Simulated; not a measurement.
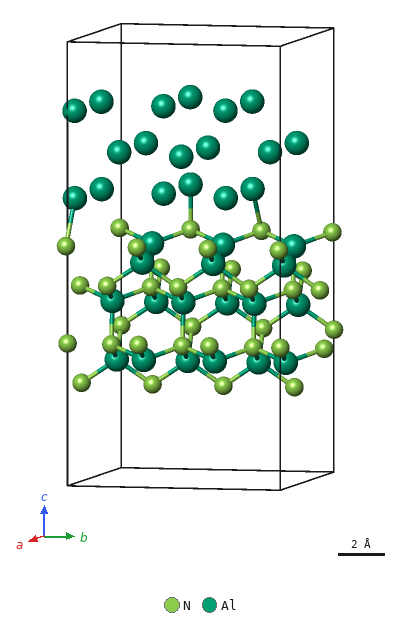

*The input geometry (ball-and-stick view of the cell of the calculation, with the vacuum cut short, seen slightly off an axis; bonded neighbours outside the cell are drawn too).*

## Geometry relaxation, with input and output: Al2N (part 1 of 4)

System: Al2N (interface cell, 54 atoms in the cell).
Method: DFT PBE, scalar-relativistic, plane waves, PAW, no spin polarisation.

The structure derives from an entry of the Crystallography Open Database. It belongs to a series of runs on one base structure; here: film shifted by (0, 0) in the plane.

### Input file
```yaml
crystal:
  lattice:
    - [5.9142640745, 0.0, 0.0]
    - [-2.485110471, 9.0559275298, 0.0]
    - [0.0, 0.0, 27.6090460235]
  atoms:
    - { symbol: "N", position: [0.2213789137, 0.5368964856, 0.2716500959] }
    - { symbol: "N", position: [0.2213789137, 0.2035631523, 0.2716500959] }
    - { symbol: "N", position: [0.2213789137, 0.870229819, 0.2716500959] }
    - { symbol: Al, position: [0.2377696357, 0.7062949393, 0.3106791689] }
    - { symbol: Al, position: [0.2377696357, 0.3729616059, 0.3106791689] }
    - { symbol: Al, position: [0.2377696357, 0.0396282726, 0.3106791689] }
    - { symbol: Al, position: [0.7001169875, 0.6166861646, 0.3250770848] }
    - { symbol: Al, position: [0.7001169875, 0.2833528313, 0.3250770848] }
    - { symbol: Al, position: [0.7001169875, 0.9500194979, 0.3250770848] }
    - { symbol: "N", position: [0.5331156729, 0.7555192788, 0.3436396755] }
    - { symbol: "N", position: [0.5331156729, 0.4221859455, 0.3436396755] }
    - { symbol: "N", position: [0.5331156729, 0.0888526122, 0.3436396755] }
    - { symbol: "N", position: [0.9954630248, 0.6659105041, 0.3580375915] }
    - { symbol: "N", position: [0.9954630248, 0.3325771708, 0.3580375915] }
    - { symbol: "N", position: [0.9954630248, 0.9992438375, 0.3580375915] }
    - { symbol: Al, position: [0.0118537468, 0.8353089578, 0.3970666645] }
    - { symbol: Al, position: [0.0118537468, 0.5019756245, 0.3970666645] }
    - { symbol: Al, position: [0.0118537468, 0.1686422911, 0.3970666645] }
    - { symbol: Al, position: [0.4742010986, 0.7457001831, 0.4114645804] }
    - { symbol: Al, position: [0.4742010986, 0.4123668498, 0.4114645804] }
    - { symbol: Al, position: [0.4742010986, 0.0790335164, 0.4114645804] }
    - { symbol: "N", position: [0.307199784, 0.8845332973, 0.4300271711] }
    - { symbol: "N", position: [0.307199784, 0.551199964, 0.4300271711] }
    - { symbol: "N", position: [0.307199784, 0.2178666307, 0.4300271711] }
    - { symbol: "N", position: [0.7695471359, 0.7949245226, 0.444425087] }
    - { symbol: "N", position: [0.7695471359, 0.4615911893, 0.444425087] }
    - { symbol: "N", position: [0.7695471359, 0.128257856, 0.444425087] }
    - { symbol: Al, position: [0.7859378579, 0.9643229763, 0.48345416] }
    - { symbol: Al, position: [0.7859378579, 0.630989643, 0.48345416] }
    - { symbol: Al, position: [0.7859378579, 0.2976563096, 0.48345416] }
    - { symbol: Al, position: [0.2482852097, 0.8747142016, 0.497852076] }
    - { symbol: Al, position: [0.2482852097, 0.5413808683, 0.497852076] }
    - { symbol: Al, position: [0.2482852097, 0.208047535, 0.497852076] }
    - { symbol: "N", position: [0.0812838951, 0.0135473159, 0.5164146667] }
    - { symbol: "N", position: [0.0812838951, 0.6802139825, 0.5164146667] }
    - { symbol: "N", position: [0.0812838951, 0.3468806492, 0.5164146667] }
    - { symbol: Al, position: [0.0812838951, 0.3468806492, 0.588130292] }
    - { symbol: Al, position: [0.5812838951, 0.3468806492, 0.588130292] }
    - { symbol: Al, position: [0.9146172285, 0.0135473159, 0.588130292] }
    - { symbol: Al, position: [0.4146172285, 0.0135473159, 0.588130292] }
    - { symbol: Al, position: [0.7479505618, 0.6802139825, 0.588130292] }
    - { symbol: Al, position: [0.2479505618, 0.6802139825, 0.588130292] }
    - { symbol: Al, position: [0.920818635, 0.5143872585, 0.6582400981] }
    - { symbol: Al, position: [0.420818635, 0.5143872585, 0.6582400981] }
    - { symbol: Al, position: [0.7541519683, 0.1810539252, 0.6582400981] }
    - { symbol: Al, position: [0.2541519683, 0.1810539252, 0.6582400981] }
    - { symbol: Al, position: [0.5874853017, 0.8477205918, 0.6582400981] }
    - { symbol: Al, position: [0.0874853017, 0.8477205918, 0.6582400981] }
    - { symbol: Al, position: [0.7603533749, 0.6818938678, 0.7283499041] }
    - { symbol: Al, position: [0.2603533749, 0.6818938678, 0.7283499041] }
    - { symbol: Al, position: [0.5936867082, 0.3485605345, 0.7283499041] }
    - { symbol: Al, position: [0.0936867082, 0.3485605345, 0.7283499041] }
    - { symbol: Al, position: [0.4270200416, 0.0152272011, 0.7283499041] }
    - { symbol: Al, position: [0.9270200416, 0.0152272011, 0.7283499041] }
basis:
  ecutwfc: 420
kpoints:
  mp_grid: { grid: [6, 4, 1] }
hamiltonian:
  xc: pbe
scf:
  occupations: { method: gaussian, width: 0.1 }
output:
  forces: true
  eigenvalues: true
  populations: true
  write_density: true
  write_potential: true
  elf: true
  volumetric_format: npy
relax:
  adjacent_minimum: "off"
  f_tol: 0.03
  max_steps: 70
efield:
  axis: 3
  dipole_correction: true
  ramp_width: 0.04
```

Run as:
```bash
dft run input.yaml --threads 4 --pin off --max-ram 10240MiB --backend cpu --events-out ev --progress --plain --runs-dir out
```

### Log
```
Engine: dft, x86_64-unknown-linux-gnu
Pseudopotentials: kind: paw
Pseudopotential: N, paw, valence charge 5, recommended cutoff 420 eV (normal), N.paw
Pseudopotential: Al, paw, valence charge 3, recommended cutoff 420 eV (normal), Al.paw
Functional definition: PBE
  parameter kappa = 0.804
  parameter beta = 0.06672455060314922
  exchange = pbe_x(kappa = kappa, mu = beta*pi^2/3)
  correlation = pbe_c(beta = beta)
Crystal: 54 atoms, lattice volume = 1478.717 Å³
Basis set: ecut = 420 eV, 28859 PW (Γ), exchange–correlation on 80×128×384 points (8 copies of the dense FFT grid, shifted against one another)
Bands: 153, of which v1, the nominal top of the filled ones, is band 99 counted from 1 (98 counted from 0)
Symmetry: 1 space group operations
Space group: P1 (ITA 1), of the structure as read, at distance tolerance 1.1e-4 Å
k-points: 14 of 24 (time reversal used)
Non-local potential: N, projectors of the file, l = 0: 2, l = 1: 2, l = 2: 1
Non-local potential: Al, projectors of the file, l = 0: 2, l = 1: 2, l = 2: 1
PAW form: soft (Blöchl's): semilocal exchange-correlation on the pseudo side does not see the compensation charge
PAW one-centre angular grid: N, 110 points (default); XC on 64 Gauss nodes
PAW one-centre angular grid: Al, 110 points (default); XC on 64 Gauss nodes
Initial density: superposition of atomic densities (neutral atoms: chi_scale 0, normalization atom), corrected by the library's trained network
Initial wavefunctions: pseudopotential atomic-orbital guess
Functional: x = pbe(κ = 0.804, μ = 0.2195149727645171), c = pbe(β = 0.06672455060314922)
SCF iter   1: F=—  HF=-26284.192777 eV  |F-HF|=—  |Δ(HF+E_count)|=         —  Δρ=6.46e-3  dr2=7.59e0  ethr=1.77e-3  p=0.882 e·Å  D=1.08e-1 V/Å  ΔV_dip=-2.98 eV  dr2_dipole=2.46e0  V_vac-E_F(+/−)=4.17/7.14 eV  ⟨swp⟩=8.5  Hψ=12497  notcnv=0  defer=293
efield: sawtooth ramp at fractional position 0.9800 (placed from the atoms, in the widest stretch of the axis that holds none; the zero of the levels goes with the place), width 0.0400; the density the first Hamiltonian is built on has a dipole p = 0.882 e·Å; the dipole correction subtracts the counter field D = 1.08e-1 V/Å, which shifts the + side's vacuum level by -2.98 eV against the − side's; the planar-averaged density in the ramp window peaks in size at 7.0e-5 e/Å³
preconditioner: auto → LDOS  [metal: Δε(μ)=0.009 eV  Ē_g=9.331 eV  σ=0.100 eV  W_gap=0.05  n_scr=176 (ndim 8)  ℏωp=13.6 eV  f_vac=0.424  D(μ)=25.37/eV (n_scr^D=142)  β→1.0]
SCF iter   2: F=—  HF=-26284.082776 eV  |F-HF|=—  |Δ(HF+E_count)|=   1.10e-1  Δρ=8.52e-3  dr2=4.71e0  ethr=1.77e-3  p=0.853 e·Å  D=1.04e-1 V/Å  ΔV_dip=-2.88 eV  dr2_dipole=2.98e0  V_vac-E_F(+/−)=4.22/7.10 eV  ⟨swp⟩=1.4  Hψ=2470  notcnv=0  defer=366
SCF iter   3: F=—  HF=-26284.031114 eV  |F-HF|=—  |Δ(HF+E_count)|=   5.17e-2  Δρ=2.37e-3  dr2=7.52e-1  ethr=1.77e-3  p=0.849 e·Å  D=1.04e-1 V/Å  ΔV_dip=-2.87 eV  dr2_dipole=5.22e-1  V_vac-E_F(+/−)=4.24/7.10 eV  ⟨swp⟩=1.0  Hψ=1513  notcnv=0  defer=366
SCF iter   4: F=—  HF=-26284.029179 eV  |F-HF|=—  |Δ(HF+E_count)|=   1.93e-3  Δρ=7.00e-4  dr2=2.92e-2  ethr=3.80e-4  p=0.849 e·Å  D=1.04e-1 V/Å  ΔV_dip=-2.87 eV  dr2_dipole=2.64e-3  V_vac-E_F(+/−)=4.25/7.12 eV  ⟨swp⟩=1.0  Hψ=1513  notcnv=0  defer=431
SCF iter   5: F=—  HF=-26284.028409 eV  |F-HF|=—  |Δ(HF+E_count)|=   7.70e-4  Δρ=4.54e-4  dr2=1.57e-2  ethr=1.47e-5  p=0.850 e·Å  D=1.04e-1 V/Å  ΔV_dip=-2.87 eV  dr2_dipole=9.28e-3  V_vac-E_F(+/−)=4.26/7.13 eV  ⟨swp⟩=2.1  Hψ=2222  notcnv=0  defer=431
SCF iter   6: F=—  HF=-26284.028201 eV  |F-HF|=—  |Δ(HF+E_count)|=   2.07e-4  Δρ=2.42e-4  dr2=1.30e-3  ethr=7.94e-6  p=0.854 e·Å  D=1.05e-1 V/Å  ΔV_dip=-2.89 eV  dr2_dipole=3.19e-4  V_vac-E_F(+/−)=4.26/7.14 eV  ⟨swp⟩=1.1  Hψ=1828  notcnv=0  defer=398
SCF iter   7: F=—  HF=-26284.028302 eV  |F-HF|=—  |Δ(HF+E_count)|=   1.01e-4  Δρ=2.02e-4  dr2=4.60e-4  ethr=6.57e-7  p=0.858 e·Å  D=1.05e-1 V/Å  ΔV_dip=-2.90 eV  dr2_dipole=3.51e-5  V_vac-E_F(+/−)=4.26/7.15 eV  ⟨swp⟩=2.1  Hψ=2708  notcnv=0  defer=383
SCF iter   8: F=—  HF=-26284.028309 eV  |F-HF|=—  |Δ(HF+E_count)|=   6.77e-6  Δρ=8.18e-5  dr2=2.63e-4  ethr=2.32e-7  p=0.859 e·Å  D=1.05e-1 V/Å  ΔV_dip=-2.90 eV  dr2_dipole=1.36e-4  V_vac-E_F(+/−)=4.25/7.16 eV  ⟨swp⟩=1.1  Hψ=1645  notcnv=0  defer=368
SCF iter   9: F=—  HF=-26284.028325 eV  |F-HF|=—  |Δ(HF+E_count)|=   1.62e-5  Δρ=4.76e-5  dr2=6.81e-5  ethr=1.33e-7  p=0.861 e·Å  D=1.05e-1 V/Å  ΔV_dip=-2.91 eV  dr2_dipole=1.46e-5  V_vac-E_F(+/−)=4.25/7.16 eV  ⟨swp⟩=2.2  Hψ=2423  notcnv=0  defer=368
SCF iter  10: F=—  HF=-26284.028332 eV  |F-HF|=—  |Δ(HF+E_count)|=   7.06e-6  Δρ=3.86e-5  dr2=3.66e-5  ethr=1.14e-8  p=0.861 e·Å  D=1.05e-1 V/Å  ΔV_dip=-2.91 eV  dr2_dipole=3.92e-6  V_vac-E_F(+/−)=4.25/7.16 eV  ⟨swp⟩=39.4  Hψ=27551  notcnv=0
SCF iter  11: F=-26284.028328 eV  HF=-26284.028335 eV  |F-HF|=7.25e-6  |Δ(HF+E_count)|=   3.28e-6  Δρ=3.88e-5  dr2=2.00e-5  ethr=1.14e-8  p=0.861 e·Å  D=1.05e-1 V/Å  ΔV_dip=-2.91 eV  dr2_dipole=2.85e-7  V_vac-E_F(+/−)=4.25/7.16 eV  ⟨swp⟩=18.2  Hψ=18824  notcnv=0
SCF 1 converged in 11 iterations: F = -26284.028328 eV  dr2 = 2.00e-5
  greatest PAW one-centre occupation: 0.813 electrons in one spin orbital (limit 2), on the N atom at site 2 (counted from 0), in its partial waves of l = 0
relax step   1: F+E_penalty+E_count = -26284.02832818 eV  Δ(F+E_penalty+E_count) = +0.000e0 eV  max|allowed force component| = 3.041e0 eV/Å  Δτ_max = 0.0000 Å  (11 SCF iters, dr2 threshold 2.25e-5 eV, accepted)
Initial density: handed on by an earlier stage of this run
Initial wavefunctions: those handed on with the density
SCF iter   1: F=—  HF=-26285.698248 eV  |F-HF|=—  |Δ(HF+E_count)|=         —  Δρ=1.04e-2  dr2=1.17e1  ethr=3.10e-3  p=0.861 e·Å  D=1.05e-1 V/Å  ΔV_dip=-2.91 eV  dr2_dipole=8.21e0  V_vac-E_F(+/−)=4.39/7.29 eV  ⟨swp⟩=3.0  Hψ=5173  notcnv=0  defer=601
efield: sawtooth ramp at fractional position 0.9800 (handed on by an earlier solve), width 0.0400; the density the first Hamiltonian is built on has a dipole p = 0.861 e·Å; the dipole correction subtracts the counter field D = 1.05e-1 V/Å, which shifts the + side's vacuum level by -2.91 eV against the − side's; the planar-averaged density in the ramp window peaks in size at 5.0e-7 e/Å³
preconditioner: auto → LDOS  [metal: Δε(μ)=0.015 eV  Ē_g=9.398 eV  σ=0.100 eV  W_gap=0.08  n_scr=176 (ndim 8)  ℏωp=13.6 eV  f_vac=0.427  D(μ)=24.29/eV (n_scr^D=134)  β→1.0]
SCF iter   2: F=—  HF=-26285.638919 eV  |F-HF|=—  |Δ(HF+E_count)|=   5.93e-2  Δρ=1.44e-2  dr2=8.53e0  ethr=3.10e-3  p=0.854 e·Å  D=1.04e-1 V/Å  ΔV_dip=-2.88 eV  dr2_dipole=4.96e0  V_vac-E_F(+/−)=4.18/7.06 eV  ⟨swp⟩=2.0  Hψ=2777  notcnv=0  defer=629
SCF iter   3: F=—  HF=-26285.442708 eV  |F-HF|=—  |Δ(HF+E_count)|=   1.96e-1  Δρ=3.55e-3  dr2=9.61e-1  ethr=3.10e-3  p=0.854 e·Å  D=1.05e-1 V/Å  ΔV_dip=-2.89 eV  dr2_dipole=5.81e-1  V_vac-E_F(+/−)=4.23/7.12 eV  ⟨swp⟩=1.0  Hψ=1512  notcnv=0  defer=629
SCF iter   4: F=—  HF=-26285.436693 eV  |F-HF|=—  |Δ(HF+E_count)|=   6.01e-3  Δρ=1.17e-3  dr2=3.48e-2  ethr=4.85e-4  p=0.848 e·Å  D=1.04e-1 V/Å  ΔV_dip=-2.86 eV  dr2_dipole=5.58e-3  V_vac-E_F(+/−)=4.25/7.12 eV  ⟨swp⟩=1.9  Hψ=1956  notcnv=0  defer=629
SCF iter   5: F=—  HF=-26285.431950 eV  |F-HF|=—  |Δ(HF+E_count)|=   4.74e-3  Δρ=1.12e-3  dr2=1.42e-2  ethr=1.76e-5  p=0.841 e·Å  D=1.03e-1 V/Å  ΔV_dip=-2.84 eV  dr2_dipole=1.40e-3  V_vac-E_F(+/−)=4.26/7.10 eV  ⟨swp⟩=2.0  Hψ=3475  notcnv=0  defer=629
SCF iter   6: F=—  HF=-26285.430641 eV  |F-HF|=—  |Δ(HF+E_count)|=   1.31e-3  Δρ=5.10e-4  dr2=5.66e-3  ethr=7.15e-6  p=0.836 e·Å  D=1.02e-1 V/Å  ΔV_dip=-2.83 eV  dr2_dipole=2.60e-4  V_vac-E_F(+/−)=4.26/7.09 eV  ⟨swp⟩=1.5  Hψ=1593  notcnv=0  defer=629
SCF iter   7: F=—  HF=-26285.431331 eV  |F-HF|=—  |Δ(HF+E_count)|=   6.90e-4  Δρ=3.91e-4  dr2=3.49e-3  ethr=2.86e-6  p=0.826 e·Å  D=1.01e-1 V/Å  ΔV_dip=-2.79 eV  dr2_dipole=3.03e-4  V_vac-E_F(+/−)=4.26/7.06 eV  ⟨swp⟩=2.0  Hψ=2817  notcnv=0  defer=629
SCF iter   8: F=—  HF=-26285.431260 eV  |F-HF|=—  |Δ(HF+E_count)|=   7.07e-5  Δρ=2.86e-4  dr2=1.64e-3  ethr=1.76e-6  p=0.824 e·Å  D=1.01e-1 V/Å  ΔV_dip=-2.78 eV  dr2_dipole=2.61e-5  V_vac-E_F(+/−)=4.26/7.05 eV  ⟨swp⟩=2.0  Hψ=1678  notcnv=0  defer=629
SCF iter   9: F=—  HF=-26285.431236 eV  |F-HF|=—  |Δ(HF+E_count)|=   2.38e-5  Δρ=1.40e-4  dr2=4.07e-4  ethr=8.30e-7  p=0.825 e·Å  D=1.01e-1 V/Å  ΔV_dip=-2.79 eV  dr2_dipole=2.91e-6  V_vac-E_F(+/−)=4.26/7.05 eV  ⟨swp⟩=2.0  Hψ=2712  notcnv=0  defer=629
SCF iter  10: F=—  HF=-26285.431226 eV  |F-HF|=—  |Δ(HF+E_count)|=   1.03e-5  Δρ=9.82e-5  dr2=2.71e-4  ethr=2.06e-7  p=0.825 e·Å  D=1.01e-1 V/Å  ΔV_dip=-2.79 eV  dr2_dipole=3.86e-5  V_vac-E_F(+/−)=4.26/7.05 eV  ⟨swp⟩=2.0  Hψ=2881  notcnv=0  defer=629
SCF iter  11: F=-26285.431177 eV  HF=-26285.431206 eV  |F-HF|=2.85e-5  |Δ(HF+E_count)|=   2.07e-5  Δρ=6.16e-5  dr2=5.39e-5  ethr=5.05e-8  p=0.826 e·Å  D=1.01e-1 V/Å  ΔV_dip=-2.79 eV  dr2_dipole=3.30e-6  V_vac-E_F(+/−)=4.26/7.05 eV  ⟨swp⟩=32.4  Hψ=26959  notcnv=0
SCF 2 converged in 11 iterations: F = -26285.431177 eV  dr2 = 5.39e-5
[... from here on the iterations of each SCF are left out, up to the last one ...]
relax step   2: F+E_penalty+E_count = -26285.43117705 eV  Δ(F+E_penalty+E_count) = -1.403e0 eV  max|allowed force component| = 2.377e0 eV/Å  Δτ_max = 0.1949 Å  (11 SCF iters, dr2 threshold 1.00e-4 eV, accepted)
[... from here on the SCF iterations and repeated set-up lines of each step are left out, up to the last step ...]
SCF 3 converged in 14 iterations: F = -26286.791482 eV  dr2 = 7.84e-5
relax step   3: F+E_penalty+E_count = -26286.79148158 eV  Δ(F+E_penalty+E_count) = -1.360e0 eV  max|allowed force component| = 7.509e-1 eV/Å  Δτ_max = 0.1934 Å  (14 SCF iters, dr2 threshold 1.00e-4 eV, accepted)
SCF 4 converged in 11 iterations: F = -26287.132022 eV  dr2 = 2.62e-5
relax step   4: F+E_penalty+E_count = -26287.13202211 eV  Δ(F+E_penalty+E_count) = -3.405e-1 eV  max|allowed force component| = 3.527e-1 eV/Å  Δτ_max = 0.1984 Å  (11 SCF iters, dr2 threshold 5.63e-5 eV, accepted)
SCF 5 converged in 13 iterations: F = -26287.550090 eV  dr2 = 3.60e-6
relax step   5: F+E_penalty+E_count = -26287.55008967 eV  Δ(F+E_penalty+E_count) = -4.181e-1 eV  max|allowed force component| = 6.792e-1 eV/Å  Δτ_max = 0.2000 Å  (13 SCF iters, dr2 threshold 1.24e-5 eV, accepted)
SCF 6 converged in 11 iterations: F = -26288.159930 eV  dr2 = 5.16e-5
relax step   6: F+E_penalty+E_count = -26288.15993013 eV  Δ(F+E_penalty+E_count) = -6.098e-1 eV  max|allowed force component| = 8.927e-1 eV/Å  Δτ_max = 0.1949 Å  (11 SCF iters, dr2 threshold 1.00e-4 eV, accepted)
SCF 7 converged in 11 iterations: F = -26288.965949 eV  dr2 = 2.67e-5
relax step   7: F+E_penalty+E_count = -26288.96594858 eV  Δ(F+E_penalty+E_count) = -8.060e-1 eV  max|allowed force component| = 9.454e-1 eV/Å  Δτ_max = 0.1949 Å  (11 SCF iters, dr2 threshold 1.00e-4 eV, accepted)
SCF 8 converged in 10 iterations: F = -26289.830521 eV  dr2 = 9.78e-5
relax step   8: F+E_penalty+E_count = -26289.83052074 eV  Δ(F+E_penalty+E_count) = -8.646e-1 eV  max|allowed force component| = 7.938e-1 eV/Å  Δτ_max = 0.1948 Å  (10 SCF iters, dr2 threshold 1.00e-4 eV, accepted)
SCF 9 converged in 9 iterations: F = -26290.286859 eV  dr2 = 7.42e-5
relax step   9: F+E_penalty+E_count = -26290.28685874 eV  Δ(F+E_penalty+E_count) = -4.563e-1 eV  max|allowed force component| = 9.055e-1 eV/Å  Δτ_max = 0.1950 Å  (9 SCF iters, dr2 threshold 1.00e-4 eV, accepted)
SCF 10 converged in 10 iterations: F = -26290.600563 eV  dr2 = 6.25e-5
relax step  10: F+E_penalty+E_count = -26290.60056336 eV  Δ(F+E_penalty+E_count) = -3.137e-1 eV  max|allowed force component| = 5.470e-1 eV/Å  Δτ_max = 0.2000 Å  (10 SCF iters, dr2 threshold 1.00e-4 eV, accepted)
SCF 11 converged in 10 iterations: F = -26290.690009 eV  dr2 = 2.34e-5
relax step  11: F+E_penalty+E_count = -26290.69000920 eV  Δ(F+E_penalty+E_count) = -8.945e-2 eV  max|allowed force component| = 1.626e-1 eV/Å  Δτ_max = 0.2000 Å  (10 SCF iters, dr2 threshold 1.00e-4 eV, accepted)
SCF 12 converged in 15 iterations: F = -26290.638828 eV  dr2 = 6.97e-8
relax step  12: F+E_penalty+E_count = -26290.63882766 eV  Δ(F+E_penalty+E_count) = +5.118e-2 eV  max|allowed force component| = 2.239e-1 eV/Å  Δτ_max = 0.2000 Å  (15 SCF iters, dr2 threshold 2.34e-6 eV, rejected (line search))
SCF 13 converged in 18 iterations: F = -26290.723895 eV  dr2 = 8.85e-9
relax step  13: F+E_penalty+E_count = -26290.72389452 eV  Δ(F+E_penalty+E_count) = -3.389e-2 eV  max|allowed force component| = 7.896e-2 eV/Å  Δτ_max = 0.0789 Å  (18 SCF iters, accepted)
SCF 14 converged in 14 iterations: F = -26290.713941 eV  dr2 = 7.05e-8
relax step  14: F+E_penalty+E_count = -26290.71394121 eV  Δ(F+E_penalty+E_count) = +9.953e-3 eV  max|allowed force component| = 7.526e-2 eV/Å  Δτ_max = 0.1000 Å  (14 SCF iters, rejected (line search))
```

Cost: the PBE relaxation behind this (54 atoms in its input) needed 35 min of wall time on 4 threads of Intel Xeon Platinum 8259CL (Skylake/Cascade Lake), with a peak memory of 5.5 GiB. The host was shared with other jobs. The program was a development build.
